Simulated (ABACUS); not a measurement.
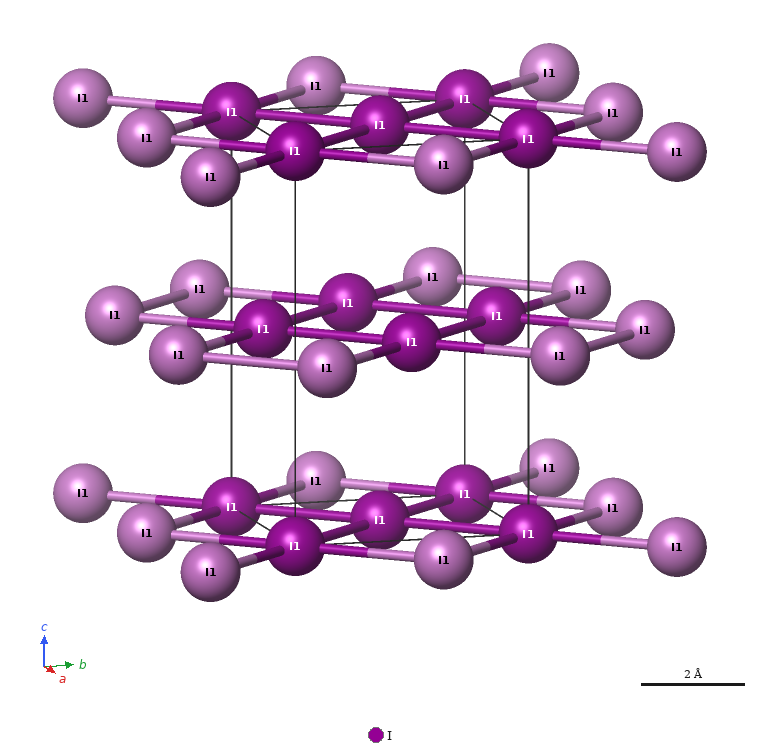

**Figure 1.** The structure (ball-and-stick view of the cell 4 times as large as that of the calculation, set on its symmetry axes, seen slightly off an axis; neighbours outside the cell are drawn fainter; atoms are numbered from 1 in the order of the input). Near neighbours in the crystal (not all of them lie inside the picture): I has 4 I at 3.23 Å.

# I: band-structure run (part 1 of 2)

- system: I (1 atom in the cell)
- method: Kohn-Sham DFT of a periodic cell, TM, SG15 ONCV 1.2 PBE, no spin polarisation (ABACUS 3.10.1)

The structure derives from a Materials Project entry.

What the program printed:
```
ABACUS v3.10.1

               Atomic-orbital Based Ab-initio Computation at UStc

 ------------------------------------------------------------------------------------

 READING GENERAL INFORMATION
                           global_out_dir = OUT.I/
                           global_in_card = INPUT
                               pseudo_dir = ./
                              orbital_dir =
                                    DSIZE = 4
                                    GSIZE = 1

 READING UNITCELL INFORMATION
                                    ntype = 1
                  lattice constant (Bohr) = 1.88973
              lattice constant (Angstrom) = 1

 READING ATOM TYPE 1
                               atom label = I
                      L=0, number of zeta = 1
                      L=1, number of zeta = 1
                      L=2, number of zeta = 1
             number of atom for this type = 1

                        TOTAL ATOM NUMBER = 1
DIRECT COORDINATES
    atom                   x                   y                   z     mag                  vx                  vy                  vz
taud_I1            0.0000000000        0.0000000000        0.0000000000  0.0000        0.0000000000        0.0000000000        0.0000000000

                          Volume (Bohr^3) = 273.663
                             Volume (A^3) = 40.5526

 Lattice vectors: (Cartesian coordinate: in unit of a_0)
                   +0             +2.3656            +3.90984
             +2.19225                  +0            +3.90984
             +2.19225             +2.3656                  +0
 Reciprocal vectors: (Cartesian coordinate: in unit of 2 pi/a_0)
            -0.228077           +0.211363           +0.127882
            +0.228077           -0.211363           +0.127882
            +0.228077           +0.211363           -0.127882
 The esolver type has been set to : ksdft_pw

                PAO radial cut off (Bohr) = 10

 Read in pseudopotential file is I_ONCV_PBE-1.2.upf
                     pseudopotential type = NC
          exchange-correlation functional = PBE
                 nonlocal core correction = 0
                        valence electrons = 17
                                     lmax = 2
                           number of zeta = 0
                     number of projectors = 6
                           L of projector = 0
                           L of projector = 0
                           L of projector = 1
                           L of projector = 1
                           L of projector = 2
                           L of projector = 2
 XC functional updated to : MGGA_X_TM+MGGA_C_TM
          exchange-correlation functional = MGGA_X_TM+MGGA_C_TM
     initial pseudo atomic orbital number = 0

 SETUP THE ELECTRONS NUMBER
             electron number of element I = 17
       total electron number of element I = 17
            AUTOSET number of electrons:  = 17
                           occupied bands = 9
                                   NBANDS = 19
                                   NLOCAL = 9

%%%%%%%%%%%%%%%%%%%%%%%%%%%%%%%%%%%%%%%%%%%%%%%%%%%%%%%%%%%%%%%%%%%%%%%%%%%%%%%%%%%%%%%%%%%%%%%%%%%%%%%%%%
 Warning: the number of valence electrons in pseudopotential > 7 for I: [Kr] 4d10 5s2 5p5
 Pseudopotentials with additional electrons can yield (more) accurate outcomes, but may be less efficient.
 If you're confident that your chosen pseudopotential is appropriate, you can safely ignore this warning.
%%%%%%%%%%%%%%%%%%%%%%%%%%%%%%%%%%%%%%%%%%%%%%%%%%%%%%%%%%%%%%%%%%%%%%%%%%%%%%%%%%%%%%%%%%%%%%%%%%%%%%%%%%

 SETUP THE PLANE WAVE BASIS
 energy cutoff for charge/potential (unit:Ry) = 328
            fft grid for charge/potential = [ 50, 50, 36 ]
                        fft grid division = [ 1, 1, 1 ]
        big fft grid for charge/potential = [ 50, 50, 36 ]
                                     nbxx = 22500
                                     nrxx = 22500

 SETUP PLANE WAVES FOR CHARGE/POTENTIAL
                    number of plane waves = 27469
                         number of sticks = 1271

 PARALLEL PW FOR CHARGE/POTENTIAL
     PROC   COLUMNS(POT)             PW
        1            317           6867
        2            318           6867
        3            318           6868
        4            318           6867
 --------------- sum -------------------
        4           1271          27469
                            number of |g| = 3265
                                  max |g| = 29.653
                                  min |g| = 0.0654157

----------- Double Check Mixing Parameters Begin ------------
mixing_type: broyden
mixing_beta: 0.7
mixing_gg0: 1
mixing_gg0_min: 0.1
mixing_ndim: 8
----------- Double Check Mixing Parameters End ------------

 LATTICE VECTORS: (CARTESIAN COORDINATE: IN UNIT OF A0)
                   +0             +2.3656            +3.90984
             +2.19225                  +0            +3.90984
             +2.19225             +2.3656                  +0
                       right hand lattice = 1
                                   NORM_A = 4.56978
                                   NORM_B = 4.4825
                                   NORM_C = 3.22521
                           ALPHA (DEGREE) = 70.5837
                           BETA  (DEGREE) = 67.6855
                           GAMMA (DEGREE) = 41.7308

 The lattice vectors have been changed (STRU_SIMPLE.cif)

(for optimal symmetric configuration:)
                             BRAVAIS TYPE = 10
                     BRAVAIS LATTICE NAME = 10. Orthorhombic F (face-centered)
                                    ibrav = 10
                                    IBRAV = 10
                                  BRAVAIS = FACE CENTERED ORTHORHOMBIC CELL
                       LATTICE CONSTANT A = 4.38449
                                B/A RATIO = 1.07908
                                C/A RATIO = 1.78349
Original cell was already a primitive cell.
                        ROTATION MATRICES = 8
              PURE POINT GROUP OPERATIONS = 8
                   SPACE GROUP OPERATIONS = 8
                                       C2 = 3
                                       C3 = 0
                                       C4 = 0
                                       C6 = 0
                                       S1 = 3
                                       S3 = 0
                                       S4 = 0
                                       S6 = 0
                              POINT GROUP = D_2h
                                       C2 = 3
                                       C3 = 0
                                       C4 = 0
                                       C6 = 0
                                       S1 = 3
                                       S3 = 0
                                       S4 = 0
                                       S6 = 0
               POINT GROUP IN SPACE GROUP = D_2h

 SETUP K-POINTS
                                    nspin = 1
                   Input type of k points = Monkhorst-Pack(Gamma)
                                   nkstot = 216
                       right hand lattice = 1
(for reciprocal lattice: )
                             BRAVAIS TYPE = 9
                     BRAVAIS LATTICE NAME = 09. Orthorhombic I (body-centered)
                                    ibrav = 9
                       right hand lattice = 1
(for k-lattice: )
                             BRAVAIS TYPE = 9
                     BRAVAIS LATTICE NAME = 09. Orthorhombic I (body-centered)
                                    ibrav = 9
                       right hand lattice = 1
                        ROTATION MATRICES = 8
                               nkstot_ibz = 46
K-POINTS REDUCTION ACCORDING TO SYMMETRY
     IBZ    DIRECT_X    DIRECT_Y    DIRECT_Z  WEIGHT  ibz2bz
       1  0.00000000  0.00000000  0.00000000  0.0046       0
       2  0.16666667  0.16666667  0.16666667  0.0370       1
       3  0.33333333  0.33333333  0.33333333  0.0370       2
       4  0.50000000  0.50000000  0.50000000  0.0185       3
       5  0.16666667  0.16666667  0.00000000  0.0093       7
       6  0.33333333  0.33333333  0.16666667  0.0370       8
       7  0.50000000  0.50000000  0.33333333  0.0370       9
       8  0.33333333  0.33333333  0.50000000  0.0370      10
       9  0.16666667  0.16666667  0.33333333  0.0185      11
      10  0.33333333  0.33333333  0.00000000  0.0093      14
      11  0.50000000  0.50000000  0.16666667  0.0370      15
      12  0.33333333  0.33333333 -0.33333333  0.0185      16
      13  0.50000000  0.50000000  0.00000000  0.0046      21
      14  0.16666667  0.00000000  0.16666667  0.0093      37
      15  0.33333333  0.16666667  0.33333333  0.0370      38
      16  0.50000000  0.33333333  0.50000000  0.0370      39
      17  0.33333333  0.50000000  0.33333333  0.0370      40
      18  0.16666667  0.33333333  0.16666667  0.0185      41
      19  0.00000000  0.16666667  0.16666667  0.0093      42
      20  0.33333333  0.16666667  0.16666667  0.0185      44
      21  0.50000000  0.33333333  0.33333333  0.0370      45
      22  0.33333333  0.50000000  0.50000000  0.0370      46
      23  0.16666667  0.33333333  0.33333333  0.0370      47
      24  0.50000000  0.33333333  0.16666667  0.0185      51
      25  0.33333333  0.50000000 -0.33333333  0.0370      52
      26  0.16666667  0.33333333  0.50000000  0.0185      53
      27  0.33333333  0.50000000  0.16666667  0.0185      56
      28  0.33333333  0.50000000 -0.16666667  0.0093      58
      29  0.50000000  0.33333333 -0.33333333  0.0370      62
      30  0.50000000  0.33333333 -0.16666667  0.0093      63
[... 16 further k points ...]

                               nkstot now = 46
[... K-POINTS DIRECT COORDINATES: 46 rows ...]

           k-point number in this process = 46
       minimum distributed K point number = 46
[... stars of the k points ...]

[... K-POINTS CARTESIAN COORDINATES: 46 rows ...]

[... K-POINTS DIRECT COORDINATES: 46 rows ...]

 SETUP PLANE WAVES FOR WAVE FUNCTIONS
     energy cutoff for wavefunc (unit:Ry) = 82
              fft grid for wave functions = [ 50, 50, 36 ]
                    number of plane waves = 4617
                         number of sticks = 385

 PARALLEL PW FOR WAVE FUNCTIONS
     PROC   COLUMNS(POT)             PW
        1             96           1154
        2             96           1154
        3             97           1155
        4             96           1154
 --------------- sum -------------------
        4            385           4617

 SETUP NONLOCAL PSEUDOPOTENTIALS IN PLANE WAVE BASIS
 I non-local projectors:
 projector 1 L=0
 projector 2 L=0
 projector 3 L=1
 projector 4 L=1
 projector 5 L=2
 projector 6 L=2
      TOTAL NUMBER OF NONLOCAL PROJECTORS = 18

 Init Non-Local PseudoPotential table :
 Init Non-Local-Pseudopotential done.

                                     npwx = 874

 -------------------------------------------
 SELF-CONSISTENT
 -------------------------------------------
                                 init_chg = atomic

 PW ALGORITHM --------------- ION=   1  ELEC=   1--------------------------------
 Notice: Threshold on eigenvalues was too large.
 hsover_error=0.17 > DRHO=0.00872609
 Origin diag ethr = 0.01
 New diag ethr = 5.13299e-05

 Density error is 0.00862293426025
                          Error Threshold = 5.13299371309e-05
----------------------------------------------------------
     Energy           Rydberg                 eV
----------------------------------------------------------
 E_KohnSham     -198.3286963289      -2698.4003469853
 E_Harris       -198.2743322283      -2697.6606854495
 E_Fermi        0.5044077627         6.8628196887
----------------------------------------------------------

 PW ALGORITHM --------------- ION=   1  ELEC=   2--------------------------------

 Density error is 0.000723270903608
                          Error Threshold = 5.07231427073e-05
----------------------------------------------------------
     Energy           Rydberg                 eV
----------------------------------------------------------
 E_KohnSham     -198.3629339062      -2698.8661731214
 E_Harris       -198.3544868193      -2698.7512446086
 E_Fermi        0.4988331655         6.7869734016
----------------------------------------------------------

 PW ALGORITHM --------------- ION=   1  ELEC=   3--------------------------------

 Density error is 0.000201308427479
                          Error Threshold = 4.25453472711e-06
```

The command was `OMP_NUM_THREADS=1 mpirun -np 4 abacus > log`.
